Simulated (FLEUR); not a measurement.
# CaMn2As2: cost and accuracy of all numerical settings together, part 3 of 3

Wanted: the cheapest choice of all numerical settings together that holds the magnetic results of CaMn2As2.

FLEUR MaX-R8.1; PBE; all-electron FLAPW, Dirac cores, scalar-relativistic bands.

So far, largest spin moment in the muffin-tin sphere (μB): step 2 (rung 1 (Kmax 2.4 1/bohr, mesh 4×4×2), start ferro ++) 2.76; step 4 (rung 2 (Kmax 2.95 1/bohr, mesh 6×6×6), start ferro ++) 2.67; step 5 (rung 2 (Kmax 2.95 1/bohr, mesh 6×6×6), start antiferro +-) 3.31; step 6 (rung 3 (Kmax 3.69 1/bohr, mesh 8×8×4), start ferro ++) 2.68; step 7 (rung 3 (Kmax 3.69 1/bohr, mesh 8×8×4), start antiferro +-) 3.36.

## 8. Rung 4 (Kmax 4.25 1/bohr, mesh 10×10×6), start ferro ++

The k list default-1 (kpts.xml, not shown) is a Γ-centred 10×10×6 mesh.

File inp.xml:

```
<?xml version="1.0" encoding="UTF-8" standalone="no"?>
<fleurInput fleurInputVersion="0.39">
   <comment>
      CaMn2As2
   </comment>
   <calculationSetup>
      <cutoffs Kmax="4.25" Gmax="12.8" GmaxXC="12.8" numbands="0"/>
      <scfLoop itmax="90" minDistance="0.00002" maxIterBroyd="15" imix="Anderson" alpha="0.05" precondParam="0.0" spinf="2.0" sdNocoIR="T"/>
      <coreElectrons ctail="T" frcor="F" kcrel="0" coretail_lmax="0"/>
      <xcFunctional name="pbe" relativisticCorrections="F"/>
      <magnetism jspins="2"/>
      <soc l_soc="F" theta="0.0" phi="0.0" spav="F"/>
      <expertModes spex="0" secvar="F"/>
      <geometryOptimization l_f="F" forcealpha="1.0" forcemix="BFGS" epsdisp="0.00001" epsforce="0.00001"/>
      <ldaU l_linMix="F" mixParam="0.05" spinf="1.0"/>
   </calculationSetup>
   <cell>
      <bzIntegration valenceElectrons="70.0" mode="hist" fermiSmearingEnergy="0.00293995">
         <kPointListSelection listName="default-1"/>
         <xi:include xmlns:xi="http://www.w3.org/2001/XInclude" href="kpts.xml"> </xi:include>
      </bzIntegration>
      <xi:include xmlns:xi="http://www.w3.org/2001/XInclude" href="sym.xml"> </xi:include>
      <bulkLattice scale="1.0">
         <bravaisMatrix>
            <row-1>    7.5595426828929027     0.0000000000566918     0.0000000000000000</row-1>
            <row-2>   -3.7797713414936944     6.5467560043468911     0.0000000000000000</row-2>
            <row-3>    0.0000000000000000     0.0000000000000000    13.2196452450536608</row-3>
         </bravaisMatrix>
      </bulkLattice>
   </cell>
   <atomSpecies>
      <species name="Calcium (Ca)" element="Ca" atomicNumber="20">
         <mtSphere radius="2.8" gridPoints="925" logIncrement="0.013"/>
         <atomicCutoffs lmax="10" lnonsphr="8"/>
         <electronConfig flipSpins="F">
            <coreConfig>(1s1/2) (2s1/2) (2p1/2) (2p3/2)</coreConfig>
            <valenceConfig>(3s1/2) (3p1/2) (3p3/2) (4s1/2)</valenceConfig>
         </electronConfig>
         <energyParameters s="4" p="4" d="3" f="4"/>
         <lo type="SCLO" l="0" n="3" eDeriv="0"/>
         <lo type="SCLO" l="1" n="3" eDeriv="0"/>
      </species>
      <species name="Manganese 3.502" element="Mn" atomicNumber="25">
         <mtSphere radius="2.22" gridPoints="735" logIncrement="0.016"/>
         <atomicCutoffs lmax="10" lnonsphr="8"/>
         <electronConfig flipSpins="F">
            <coreConfig>(1s1/2) (2s1/2) (2p1/2) (2p3/2)</coreConfig>
            <valenceConfig>(3s1/2) (3p1/2) (3p3/2) (4s1/2) (3d3/2) (3d5/2)</valenceConfig>
            <stateOccupation state="(3d3/2)" spinUp="1.251" spinDown="0.749"/>
            <stateOccupation state="(3d5/2)" spinUp="3.0" spinDown="0.0"/>
         </electronConfig>
         <energyParameters s="4" p="4" d="3" f="4"/>
         <lo type="SCLO" l="0" n="3" eDeriv="0"/>
         <lo type="SCLO" l="1" n="3" eDeriv="0"/>
      </species>
      <species name="Arsenic (As)" element="As" atomicNumber="33">
         <mtSphere radius="2.22" gridPoints="735" logIncrement="0.017"/>
         <atomicCutoffs lmax="10" lnonsphr="8"/>
         <electronConfig flipSpins="F">
            <coreConfig>(1s1/2) (2s1/2) (2p1/2) (2p3/2) (3s1/2) (3p1/2) (3p3/2)</coreConfig>
            <valenceConfig>(4s1/2) (3d3/2) (3d5/2) (4p1/2) (4p3/2)</valenceConfig>
            <stateOccupation state="(4p1/2)" spinUp="0.500000" spinDown="0.500000"/>
            <stateOccupation state="(4p3/2)" spinUp="1.000000" spinDown="1.000000"/>
         </electronConfig>
         <energyParameters s="4" p="4" d="3" f="4"/>
      </species>
   </atomSpecies>
   <atomGroups>
      <atomGroup species="Calcium (Ca)">
         <relPos label="                   1">.0000000000 .0000000000 .0000000000</relPos>
         <force calculate="T" relaxXYZ="TTT"/>
      </atomGroup>
      <atomGroup species="Manganese 3.502">
         <relPos label="                   2">1.000/3.000 -1.000/3.000 -.3841310000</relPos>
         <relPos label="                   3">-1.000/3.000 1.000/3.000 .3841310000</relPos>
         <force calculate="T" relaxXYZ="TTT"/>
      </atomGroup>
      <atomGroup species="Arsenic (As)">
         <relPos label="                   4">-1.000/3.000 1.000/3.000 -.2709010000</relPos>
         <relPos label="                   5">1.000/3.000 -1.000/3.000 .2709010000</relPos>
         <force calculate="T" relaxXYZ="TTT"/>
      </atomGroup>
   </atomGroups>
   <output dos="F" band="F" slice="F">
      <bandDOS minEnergy="-.5*Htr" maxEnergy="0.5*Htr" sigma="0.015" storeEVData="T"/>
      <plotting iplot="0" polar="F">
         <plot TwoD="T" vec1="  1.0  0.0  0.0" vec2="  0.0  1.0  0.0" vec3="  0.0  0.0  1.0" zero="  0.0  0.0  0.0" file="plot"/>
      </plotting>
      <moessbauerParams electricFieldGradient="F" isomerShift="F" coreHyperfine="F" valenceHyperfine="F"/>
   </output>
</fleurInput>
```

File crystal.txt:

```
CaMn2As2
&input film=F cartesian=F /
4.00033771269  0.00000000003  0.00000000000
-2.00016885637  3.46439408289  0.00000000000
0.00000000000  0.00000000000  6.99553500000
1.8897261246
1.0 1.0 1.0

5
20 0.00000000000  0.00000000000  0.00000000000
25 0.33333333333  0.66666666667  0.61586900000 : 3.502
25 0.66666666667  0.33333333333  0.38413100000 : 3.502
33 0.66666666667  0.33333333333  0.72909900000
33 0.33333333333  0.66666666667  0.27090100000

&kpt div1=10 div2=10 div3=6 gamma=T /
```

Run with:

```sh
OMP_NUM_THREADS=1 inpgen -f crystal.txt > inpgen.log  # inp.xml is then edited as shown
OMP_NUM_THREADS=1 mpirun -n 4 fleur_MPI > fleur.log
```

What it wrote:

```text
[banner, memory and clock lines left out]
Welcome to FLEUR        (www.flapw.de)
      MaX-Release 8.1          (www.max-centre.eu)

 ========== k-point set info ==========
 Selected k-point list: default-1
 k-point list type: mesh
 10 x 10 x 6
 Number of k points: 72

 [... set-up left out ...]
 Iteration:     1   Distance:      10.11606171 me/bohr^3
 Iteration:     2   Distance:       7.52517483 me/bohr^3
 Iteration:     3   Distance:       6.12516669 me/bohr^3
 Iteration:     4   Distance:       4.01755216 me/bohr^3
 Iteration:     5   Distance:       2.28160611 me/bohr^3
[...]
<sumOfEigenvalues value="    -4346.4069262226">
               <coreElectrons value="-4295.9639498856"/>
               <valenceElectrons value="-50.4429763370"/>
            </sumOfEigenvalues>
         [... left out ...]
            <freeEnergy value="-7519.9686935643"/>
            <extrapolationTo0K value="-7519.9672380335"/>
         </totalEnergy>
         <densityConvergence units="me/bohr^3">
            <chargeDensity spin="1" distance="0.0000056910"/>
            <chargeDensity spin="2" distance="0.0000086148"/>
            <overallChargeDensity distance="0.0000057448"/>
            <spinDensity distance="0.0000134239"/>
         </densityConvergence>
      </iteration>
```

Run time: 5.2 min. Hardware: 4 MPI ranks of Intel Xeon 6975P-C (Granite Rapids), shared host; peak memory 0.51 GiB.

Read from the output:

```
free energy                                                       : -204628.7727 eV
program's band gap on this mesh (in a metal only a level spacing) : 5.67e-4 eV
magnetization                                                     : 5.508 μB
final state                                                       : ferromagnetic, with opposed induced moments
largest moment                                                    : 2.687 μB
```

The largest moment moves by +0.01 μB from rung 3, at 4.8 times its CPU time.

## 9. Rung 4 (Kmax 4.25 1/bohr, mesh 10×10×6), start antiferro +-

Edit inp.xml of step 8 so:

```diff
@@ -55,2 +55,15 @@
       </species>
+      <species name="Manganese -3.502" element="Mn" atomicNumber="25">
+         <mtSphere radius="2.22" gridPoints="735" logIncrement="0.016"/>
+         <atomicCutoffs lmax="10" lnonsphr="8"/>
+         <electronConfig flipSpins="F">
+            <coreConfig>(1s1/2) (2s1/2) (2p1/2) (2p3/2)</coreConfig>
+            <valenceConfig>(3s1/2) (3p1/2) (3p3/2) (4s1/2) (3d3/2) (3d5/2)</valenceConfig>
+            <stateOccupation state="(3d3/2)" spinUp="0.749" spinDown="1.251"/>
+            <stateOccupation state="(3d5/2)" spinUp="0.0" spinDown="3.0"/>
+         </electronConfig>
+         <energyParameters s="4" p="4" d="3" f="4"/>
+         <lo type="SCLO" l="0" n="3" eDeriv="0"/>
+         <lo type="SCLO" l="1" n="3" eDeriv="0"/>
+      </species>
       <species name="Arsenic (As)" element="As" atomicNumber="33">
@@ -74,2 +87,5 @@
          <relPos label="                   2">1.000/3.000 -1.000/3.000 -.3841310000</relPos>
+         <force calculate="T" relaxXYZ="TTT"/>
+      </atomGroup>
+      <atomGroup species="Manganese -3.502">
          <relPos label="                   3">-1.000/3.000 1.000/3.000 .3841310000</relPos>
@@ -79,2 +95,5 @@
          <relPos label="                   4">-1.000/3.000 1.000/3.000 -.2709010000</relPos>
+         <force calculate="T" relaxXYZ="TTT"/>
+      </atomGroup>
+      <atomGroup species="Arsenic (As)">
          <relPos label="                   5">1.000/3.000 -1.000/3.000 .2709010000</relPos>
```

Edit crystal.txt of step 8 so:

```diff
@@ -11,3 +11,3 @@
 25 0.33333333333  0.66666666667  0.61586900000 : 3.502
-25 0.66666666667  0.33333333333  0.38413100000 : 3.502
+25 0.66666666667  0.33333333333  0.38413100000 : -3.502
 33 0.66666666667  0.33333333333  0.72909900000
```

What it wrote:

```text
[banner, memory and clock lines left out]
Welcome to FLEUR        (www.flapw.de)
      MaX-Release 8.1          (www.max-centre.eu)

 ========== k-point set info ==========
 Selected k-point list: default-1
 k-point list type: mesh
 10 x 10 x 6
 Number of k points: 72

 [... set-up left out ...]
 Iteration:     1   Distance:       8.48891120 me/bohr^3
 Iteration:     2   Distance:       6.02913266 me/bohr^3
 Iteration:     3   Distance:       4.81802294 me/bohr^3
 Iteration:     4   Distance:       2.83748759 me/bohr^3
 Iteration:     5   Distance:       1.77264492 me/bohr^3
[...]
<sumOfEigenvalues value="    -4346.0589988856">
               <coreElectrons value="-4295.6301251799"/>
               <valenceElectrons value="-50.4288737057"/>
            </sumOfEigenvalues>
         [... left out ...]
            <freeEnergy value="-7519.9875777886"/>
            <extrapolationTo0K value="-7519.9867297990"/>
         </totalEnergy>
         <densityConvergence units="me/bohr^3">
            <chargeDensity spin="1" distance="0.0000047001"/>
            <chargeDensity spin="2" distance="0.0000047004"/>
            <overallChargeDensity distance="0.0000068851"/>
            <spinDensity distance="0.0000064004"/>
         </densityConvergence>
      </iteration>
```

Wall time 9.3 min (4 MPI ranks); peak memory 0.69 GiB.

Numbers from this step:

| Item | Value |
| --- | --- |
| free energy | -204629.2865 eV |
| program's band gap on this mesh (in a metal only a level spacing) | 1.00e-10 eV |
| magnetization | 0 μB |
| final state | antiferromagnetic |
| largest moment | 3.355 μB |

This start lies -256.9 meV a seeded atom from the first, a change of +6.9 meV since rung 3; its largest moment is 3.36 μB.

## 10. The rungs together

Ladder, by row:

```
rung  Kmax (1/bohr)     mesh  lmax, lnonsphr  state from the first start  state from the second start  second less first (meV a seeded atom)  moment, first (μB)  moment, second (μB)  CPU time (s), all starts
   1            2.4    4x4x2            6, 4               ferromagnetic            antiferromagnetic                                 -262.3               2.761                3.039                     67.42
   2           2.95    6x6x6            6, 6               ferromagnetic            antiferromagnetic                                   -283               2.673                3.307                     197.1
   3           3.69    8x8x4            8, 6               ferromagnetic            antiferromagnetic                                 -263.8               2.677                3.361                     668.6
   4           4.25  10x10x6           10, 8               ferromagnetic            antiferromagnetic                                 -256.9               2.687                3.355                      3457
```

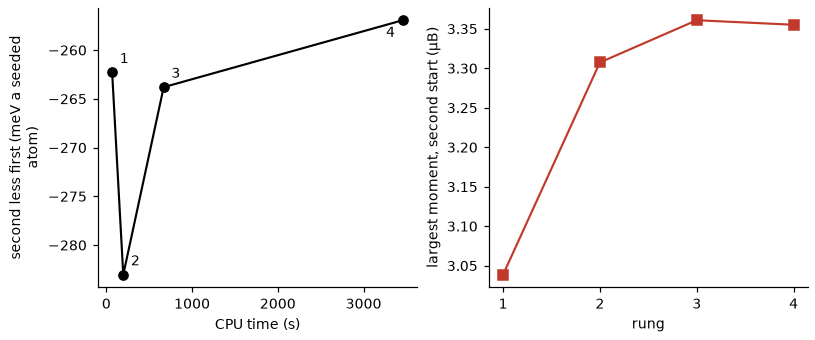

Result against cost, rungs numbered as in the table, and the moment by rung.

## 11. Outcome

* range of the moment in the table, second start: 3.04 to 3.36 μB
* range of CPU time: 67 s to 58 min
* range of the energy difference: -283 to -257 meV a seeded atom
* first rung from which all stay within 13 meV of the last, moments within 0.06 μB: 3

From rung 3 on the result stays within 6.9 meV of the last rung, inside the margin of 13 meV (5 % of the last value, 2 meV at least; moments within 0.06 μB), at 19 % of the last rung's cost. The second start ends lower on every rung, so the sign of the difference is steady; whether functional and cell give the true order is another matter. Differences are of free energies, so a wide smearing enters them.

[Logs and program files are shortened in this print: banners, set-up blocks, solver, clock and traceback lines can be left out without a mark of their own.]

[Logs are printed without paths, hosts, clocks, repeated set-up lines and the standing remarks that a program may print on its own settings, such as how far it seeks lower states.]

[Hosts, paths, dates, database ids (printed as entryN), source tags and the programs' standing remarks are cut or masked in the printed files.]

[Where a cell is said to come from a database of computed structures, the database is the Materials Project.]
